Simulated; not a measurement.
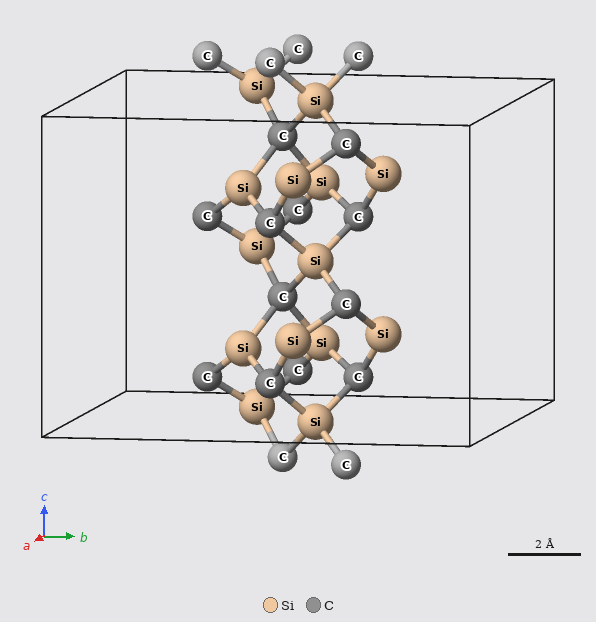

The structure as given in the input (ball-and-stick view of the 2 repeat of the cell, with the vacuum cut short, seen slightly off an axis; neighbours outside the cell are drawn fainter).

Run report: SiC, single-point calculation (part 1 of 3)

SiC (12 atoms in the cell), computed with DFT, PBE, plane waves, PAW, spin-polarised.

The structure derives from an entry of the Crystallography Open Database. Figures and captions count atoms from 1; the log counts them from 0 in places.

## The program's output
```
Warning: scf.convergence.dr2_threshold = 1e-6 eV is looser than this run's default, which is 1e-7 eV or tighter. The error in the forces grows as the threshold's square root, so leave the key out unless less accurate forces are enough
Warning: output.stress: scf.convergence.dr2_threshold = 1e-6 eV is looser than the 1.2e-9 eV advised for a printed stress (1e-10 eV for each atom of the cell: 12). What an SCF threshold leaves in a stress goes as its square root, and in the free energy as the threshold itself, and one threshold admits the most on a small cell: of the crystals measured, under no hybrid functional and no lock of the moments, on runs that ended without the residual-converged pass, on stresses that held no estimate of that error, the worst erred by over 100 MPa in a component at 1e-7 eV an atom and by under 5 at 1e-10. Set scf.convergence.dr2_threshold to 1.2e-9 eV or tighter. The threshold is an SCF's pass mark: one that does not reach it within its budget of iterations ends unconverged, or closes short of it on a stop that the run arms, and scf.convergence.dr2_threshold's page says what that costs each kind of run
Engine: dft, x86_64-unknown-linux-gnu
Pseudopotentials: kind: paw
Pseudopotential: Si, paw, valence charge 4, recommended cutoff 420 eV (normal), Si.paw
Pseudopotential: C, paw, valence charge 4, recommended cutoff 420 eV (normal), C.paw
Functional definition: PBE
  parameter kappa = 0.804
  parameter beta = 0.06672455060314922
  exchange = pbe_x(kappa = kappa, mu = beta*pi^2/3)
  correlation = pbe_c(beta = beta)
Crystal: 12 atoms, lattice volume = 969.689 Å³
Basis set: ecut = 420 eV, 18995 PW (Γ), exchange–correlation on 200×200×64 points (8 copies of the dense FFT grid, shifted against one another)
Bands: 38, of which v1, the nominal top of the filled ones, is band 24 counted from 1 (23 counted from 0)
Symmetry: 1 space group operations
Space group: P1 (ITA 1), of the structure as read, at distance tolerance 9.9e-5 Å
Magnetic group: BNS 1.1 (UNI 1), of the structure as read, at distance tolerance 9.9e-5 Å
k-points: 5 of 8 (time reversal used)
Non-local potential: Si, projectors of the file, l = 0: 2, l = 1: 2, l = 2: 2
Non-local potential: C, projectors of the file, l = 0: 2, l = 1: 2, l = 2: 1
PAW form: soft (Blöchl's): semilocal exchange-correlation on the pseudo side does not see the compensation charge
PAW one-centre angular grid: Si, 110 points (default); XC on 64 Gauss nodes
PAW one-centre angular grid: C, 110 points (default); XC on 64 Gauss nodes
Initial density: superposition of atomic densities (neutral atoms: chi_scale 0, normalization atom)
Starting moments: Σ|m| = 3.6 μB on 12 of 12 sites
Initial wavefunctions: pseudopotential atomic-orbital guess
Functional: x = pbe(κ = 0.804, μ = 0.2195149727645171), c = pbe(β = 0.06672455060314922)
```

The run behind this (12 atoms in its input) took 38 s of wall time on 4 threads of Intel Xeon 6975P-C (Granite Rapids), with a peak memory of 1.7 GiB. Command: `dft run input.yaml --threads 4 --pin off --max-ram 11264MiB --backend cpu --events-out ev --progress --plain --runs-dir out`. The host was shared, and the program was a development build.
